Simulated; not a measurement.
# Surface bands of LiPb(001)

A film of LiPb (space group R3̄m) with (001) faces that both end in Li, which leaves the slab with another make-up than the crystal, 5 atomic planes thick (a = 3.542 Å in the plane). Dots are coloured by the share of each state in the outer layers of the two faces and the vacuum beyond; lines join the levels by number. Taken from an LDA calculation by the program (a plane-wave cutoff of 420 eV and 10 × 10 × 1 k-points). Zero is the Fermi level.

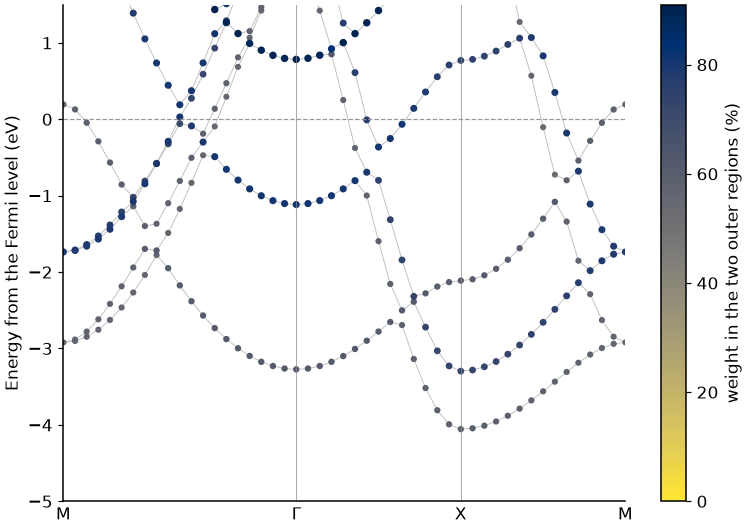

Some levels have almost nothing in the middle of the slab. At the labelled points these stand out:

| point | energy (eV) | weight in the two outer regions (%) | weight in the middle region (%) |
| --- | --- | --- | --- |
| Γ | 0.78 | 90 | 8 |

A surface state looks like this in a slab calculation. With only 5 planes, though, a film level with a node in the middle can look much the same. For comparison, half of all levels shown have more than 62 % of their weight in the outer regions and more than 23 % in the middle one. In a film of 5 planes other surface states can reach the middle too and so miss this list.

Whether LiPb takes this crystal structure at room conditions isn't tested here. Spin–orbit coupling is left out. It splits the 6p states of Pb by over 1 eV, so the real states there look different.

Cost of the run (SCF, states at listed k-points, fields at the nuclei and DOS, LDA, Li3Pb2, 5 atoms, k-mesh 10×10×1, cutoff 420 eV): 12 s of wall time on 2 threads of Arm Neoverse V2, shared host.
